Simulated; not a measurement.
## Optical-spectrum calculation of ScAl3

- system: ScAl3 (Pm-3m, 4 atoms in the cell)
- method: DFT PBEsol, scalar-relativistic, plane waves, PAW, no spin polarisation

The structure derives from a Materials Project entry. It belongs to a series of runs on one base structure; here: independent-particle dielectric function. Figures and captions count atoms from 1; the log counts them from 0 in places.

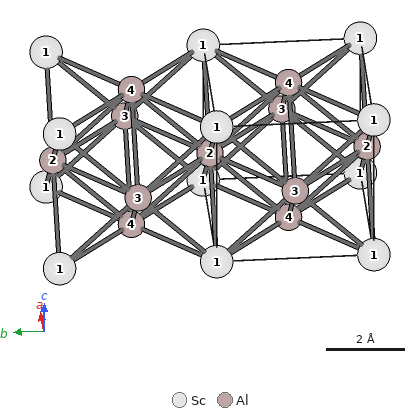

Fig. 1: The input geometry (ball-and-stick view of the cell of the calculation, repeated 1 × 2 × 1, seen at an oblique angle; atoms are numbered from 1 in the order of the input). Near neighbours in the crystal (not all of them lie inside the picture): Sc has 12 Al at 2.88 Å; Al has 8 Al at 2.88 Å and 4 Sc at 2.88 Å.

## Results in brief

- outcome: converged
- space group (tolerance 0.01 Å): Pm-3m (221)
- electrons treated: 20
- free energy: −3686.9542 eV
- Fermi energy: 9.284 eV
- gap on the k-point mesh: none (metallic)
- hardware: 1 thread of Intel Xeon @ 2.50GHz (Skylake/Cascade Lake), 64 GiB of memory available, shared host
- wall time: 98 s
- peak memory: 1.3 GiB

## Remarks

Results for this metal are sensitive to the k-point mesh. Warnings of the run: the optical spectrum is taken on partly filled bands.

## The input
```yaml
crystal:
  lattice:
    - [4.0737612893, 0.0, 0.0]
    - [0.0, 4.0737612893, 0.0]
    - [0.0, 0.0, 4.0737612893]
  atoms:
    - { symbol: Sc, position: [0.0, 0.0, 0.0] }
    - { symbol: Al, position: [0.5, 0.0, 0.5] }
    - { symbol: Al, position: [0.0, 0.5, 0.5] }
    - { symbol: Al, position: [0.5, 0.5, 0.0] }
basis:
  ecutwfc: 420
kpoints:
  mp_grid: { grid: [10, 10, 10] }
hamiltonian:
  xc: pbesol
scf:
  occupations: { method: fermi_dirac, width: 0.15 }
  n_extra_bands: 16
output:
  eigenvalues: true
  optics: { e_range: [0, 14], sigma: 0.1, nscf_kmesh: { grid: [18, 18, 18] } }
checkpoint:
  read: start.run
  write: ck
  compress: false
  write_wavefunctions: false
  write_every: 100000
```

Launched with:
```bash
dft run input.yaml --threads 1 --pin off --max-ram 3072MiB --backend cpu --events-out ev --progress --plain --runs-dir out
```

## Output
```
Warning: checkpoint.read: basis.xc_grid differs: saved 2, current 1 (points along each axis for each point of the dense box; where the key is left out runs that use forces, runs that use the stress, dielectric runs by a finite field, finite-displacement phonons, runs of phonons.displacement_patterns under a GGA or a meta-GGA, phonons by method: dfpt, dielectric runs by the response, runs on support functions, runs on PAW files under a meta-GGA or a hybrid on one, runs at kind: all_electron or under a hybrid on a GGA, runs under a text's formulas of a gradient, and runs on PAW files that evaluate rPW86 or Becke's exchange or LYP's correlation can take a finer level, which can go by the root key accuracy; a number is taken as typed: the saved number, typed, holds this deck to the state's level, where the deck is accepted there); the SCF iterates at this deck's level from the saved density; a trajectory continued from that state goes on on another energy surface; basis.xc_grid: 2, typed and accepted, keeps it on the saved one
scf.n_extra_bands = 16 over 10 filled bands (N_el = 20.0): the run solves 26 bands
Engine: dft, x86_64-unknown-linux-gnu
Pseudopotentials: kind: paw
Pseudopotential: Sc, paw, valence charge 11, recommended cutoff 420 eV (normal), Sc.paw
Pseudopotential: Al, paw, valence charge 3, recommended cutoff 420 eV (normal), Al.paw
Functional definition: PBEsol
  exchange = pbesol_x
  correlation = pbesol_c
Crystal: 4 atoms, lattice volume = 67.606 Å³
Basis set: ecut = 420 eV, 1357 PW (Γ)
Bands: 26, of which v1, the nominal top of the filled ones, is band 10 counted from 1 (9 counted from 0)
Symmetry: 48 space group operations
Space group: Pm-3m (ITA 221), of the structure as read, at distance tolerance 4.1e-5 Å
k-points: 56 of 1000
Non-local potential: Sc, projectors of the file, l = 0: 3, l = 1: 2, l = 2: 3, l = 3: 1
Non-local potential: Al, projectors of the file, l = 0: 2, l = 1: 2, l = 2: 1
PAW form: soft (Blöchl's): semilocal exchange-correlation on the pseudo side does not see the compensation charge
PAW frozen core: Sc, regenerated for the run's functional, and the local potential with it (the file was generated under x = pbe(κ = 0.804, μ = 0.2195149727645171), c = pbe(β = 0.06672455060314922))
PAW frozen core: Al, regenerated for the run's functional, and the local potential with it (the file was generated under x = pbe(κ = 0.804, μ = 0.2195149727645171), c = pbe(β = 0.06672455060314922))
PAW one-centre angular grid: Sc, 590 points (default); XC on 64 Gauss nodes
PAW one-centre angular grid: Al, 110 points (default); XC on 64 Gauss nodes
Initial density: read from a saved state, or passed on in memory by an earlier SCF of this step, an earlier step, the calling program or the single point that the run made first
Initial wavefunctions: pseudopotential atomic-orbital guess
Functional: x = pbesol(κ = 0.804, μ = 0.12345679012345678), c = pbesol(β = 0.046)
iter 1 solved again at ethr=2.02e-7 eV; its pass at ethr=3.10e-3 eV (dr2=4.03e-5 eV) is discarded
SCF iter   1: F=—  HF=-3686.954192 eV  |F-HF|=—  |Δ(HF+E_count)|=         —  Δρ=1.22e-6  dr2=1.31e-9  ethr=2.02e-7  ⟨swp⟩=2.4  Hψ=10741  notcnv=0
eigensolver tolerance schedule: the retry pair's looser diagonalisation over-reported the residual by 30830.82 of it (diagonalisation noise at an unbounded share of the residual, at the tolerance the schedule requests for it); recorded, not acted on — ethr = c·dr2/N_el stays at c = 1.0e-1
preconditioner: auto → Kerker (q_TF=auto, 2.227 Å⁻¹)  [metal: Δε(μ)=0.039 eV  Ē_g=10.105 eV  σ=0.150 eV  W_gap=0.06  n_scr=18 (ndim 8)  ℏωp=15.6 eV  f_vac=0.000  D(μ)=1.35/eV (n_scr^D=6)]
SCF iter   2: F=—  HF=-3686.954193 eV  |F-HF|=—  |Δ(HF+E_count)|=   1.07e-6  Δρ=6.90e-7  dr2=4.98e-10  ethr=6.54e-12  ⟨swp⟩=2.1  Hψ=2007  notcnv=0
SCF iter   3: F=—  HF=-3686.954193 eV  |F-HF|=—  |Δ(HF+E_count)|=  3.18e-11  Δρ=2.23e-7  dr2=4.26e-11  ethr=2.49e-12  ⟨swp⟩=1.0  Hψ=1456  notcnv=0
iter 4 did not close the SCF: its close was put off for the readings that it lacked (scf_convergence_deferred on its scf_iter line)
SCF iter   4: F=-3686.954193 eV  HF=-3686.954193 eV  |F-HF|=1.36e-12  |Δ(HF+E_count)|=  1.05e-11  Δρ=9.76e-8  dr2=2.57e-12  ethr=1.00e-12  ⟨swp⟩=1.0  Hψ=1456  notcnv=0
iter 5 did not close the SCF: its close was put off for the readings that it lacked (scf_convergence_deferred on its scf_iter line)
SCF iter   5: F=-3686.954193 eV  HF=-3686.954193 eV  |F-HF|=0.00e0  |Δ(HF+E_count)|=  4.55e-13  Δρ=5.75e-9  dr2=1.54e-14  ethr=1.00e-12  ⟨swp⟩=1.0  Hψ=1456  notcnv=0
iter 6 did not close the SCF: its close was put off for the readings that it lacked (scf_convergence_deferred on its scf_iter line)
SCF iter   6: F=-3686.954193 eV  HF=-3686.954193 eV  |F-HF|=0.00e0  |Δ(HF+E_count)|=    0.00e0  Δρ=2.26e-9  dr2=1.70e-15  ethr=1.00e-12  ⟨swp⟩=1.0  Hψ=1456  notcnv=0
iter 7 did not close the SCF: its close was put off for the readings that it lacked (scf_convergence_deferred on its scf_iter line)
SCF iter   7: F=-3686.954193 eV  HF=-3686.954193 eV  |F-HF|=4.55e-13  |Δ(HF+E_count)|=    0.00e0  Δρ=5.22e-10  dr2=9.31e-17  ethr=1.00e-12  ⟨swp⟩=1.0  Hψ=1456  notcnv=0
SCF iter   8: F=-3686.954193 eV  HF=-3686.954193 eV  |F-HF|=9.09e-13  |Δ(HF+E_count)|=  9.09e-13  Δρ=1.08e-10  dr2=4.11e-18  ethr=1.00e-12  ⟨swp⟩=1.4  Hψ=3409  notcnv=0
SCF 1 converged in 8 iterations: F = -3686.954193 eV  dr2 = 4.11e-18
  greatest PAW one-centre occupation: 0.998 electrons in one spin orbital (limit 2), on the Sc atom at site 0 (counted from 0), in its partial waves of l = 0
NSCF: frozen V_eff on 220 k-points
Optics k sum: 0 of 220 k-points
Optics k sum: 11 of 220 k-points
Optics k sum: 22 of 220 k-points
Optics k sum: 33 of 220 k-points
Optics k sum: 44 of 220 k-points
Optics k sum: 55 of 220 k-points
Optics k sum: 66 of 220 k-points
Optics k sum: 77 of 220 k-points
Optics k sum: 88 of 220 k-points
Optics k sum: 99 of 220 k-points
Optics k sum: 110 of 220 k-points
Optics k sum: 121 of 220 k-points
Optics k sum: 132 of 220 k-points
Optics k sum: 143 of 220 k-points
Optics k sum: 154 of 220 k-points
Optics k sum: 165 of 220 k-points
Optics k sum: 176 of 220 k-points
Optics k sum: 187 of 220 k-points
Optics k sum: 198 of 220 k-points
Optics k sum: 209 of 220 k-points
Optics k sum: 220 of 220 k-points
Optics k sum: 0 of 220 k-points
Optics k sum: 11 of 220 k-points
Optics k sum: 22 of 220 k-points
Optics k sum: 33 of 220 k-points
Optics k sum: 44 of 220 k-points
Optics k sum: 55 of 220 k-points
Optics k sum: 66 of 220 k-points
Optics k sum: 77 of 220 k-points
Optics k sum: 88 of 220 k-points
Optics k sum: 99 of 220 k-points
Optics k sum: 110 of 220 k-points
Optics k sum: 121 of 220 k-points
Optics k sum: 132 of 220 k-points
Optics k sum: 143 of 220 k-points
Optics k sum: 154 of 220 k-points
Optics k sum: 165 of 220 k-points
Optics k sum: 176 of 220 k-points
Optics k sum: 187 of 220 k-points
Optics k sum: 198 of 220 k-points
Optics k sum: 209 of 220 k-points
Optics k sum: 220 of 220 k-points
SCF converged after 8 iterations
Free energy (F): -3686.954193 eV
Harris-Foulkes:  -3686.954193 eV  (|F-HF|=9.09e-13)
Internal energy: -3686.853821 eV  (E = F + TS)
E sigma→0 (E₀):  -3686.904007 eV
Entropy (-TS):   -0.100372 eV (-25.093 meV/atom)
Fermi energy:    9.284250 eV
--- Per-component energies (eV) ---
  E_band       = -123.011879
  E_kinetic    = 333.862995
  E_local      = -1003.467159  (includes V_loc(G=0)·N_el)
  E_nonlocal   = 116.256884
  E_hartree    = 388.538537
  E_xc         = -223.363242
  E_vxc        = -218.456550  (∫ρ·V_xc dr)
  E_paw        = -2297.275275  (= ΣΔE_a)
  E_vpaw       = -128.285123  (= ΣTr[D̂ρ^β])
  E_aug_tail   = 0.000001  (compensation charges beyond the density's cutoff)
  E_ewald      = -1001.593003
  E_core_change = 0.186442  (= ΣΔE_core)
  E_smearing   = -0.100372  (= −TS)
  E_closure    = -0.000000  (closes the sum)
  Σ components = -3686.954193   (vs F -3686.954193, Δ=0.00e0)
--- Band table (eV; the first three rows and the last of 56) ---
  k-point 0: bands = ["-39.4339", "-18.2377", "-18.2377", "-18.2377", "-0.7811", "6.6455", "6.6455", "7.4783", "7.4783", "7.4783", "10.5080", "10.5843", "10.5843", "10.5843", "14.1544", "14.1544", "14.6191", "14.6191", "14.6191", "17.6327", "17.6327", "17.6327", "17.8016", "17.8016", "17.8016", "20.1503"]
  k-point 1: bands = ["-39.4337", "-18.2411", "-18.2375", "-18.2375", "-0.6881", "5.8780", "6.7178", "7.4884", "7.4884", "7.9915", "10.5307", "10.5307", "10.6139", "10.8995", "13.3300", "14.2705", "14.6970", "14.6970", "15.2522", "16.6381", "16.6381", "17.2374", "17.5321", "19.1039", "19.1039", "20.3962"]
  k-point 2: bands = ["-39.4334", "-18.2498", "-18.2368", "-18.2368", "-0.4123", "4.7222", "6.9277", "7.5127", "7.5127", "8.6176", "10.4192", "10.4192", "10.6940", "11.7087", "12.2738", "14.5699", "14.5699", "14.7002", "15.7903", "16.1619", "16.2922", "16.2922", "17.2684", "20.6121", "20.6807", "20.6807"]
  k-point 55: bands = ["-39.4299", "-18.2630", "-18.2630", "-18.2630", "4.4797", "4.4797", "4.4797", "4.7830", "6.3274", "6.3274", "6.3274", "10.2228", "11.9108", "11.9108", "13.3826", "13.3826", "13.3826", "20.2636", "20.2636", "20.2636", "20.4713", "20.4713", "20.4713", "20.4778", "20.4778", "22.0124"]
```

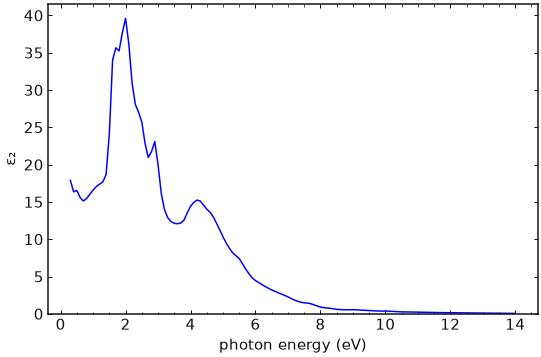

Fig. 2: Imaginary part of the dielectric function from interband transitions of independent particles (the three axes agree). Its largest value, about 40, is at 2.0 eV.

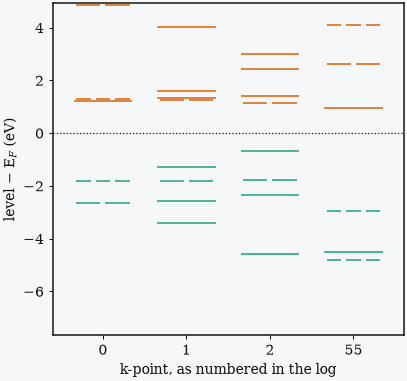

Fig. 3: Kohn–Sham levels near the Fermi level (dotted) at the few k-points that the log prints; levels within 0.02 eV of each other stand side by side. The system is metallic on the full mesh.
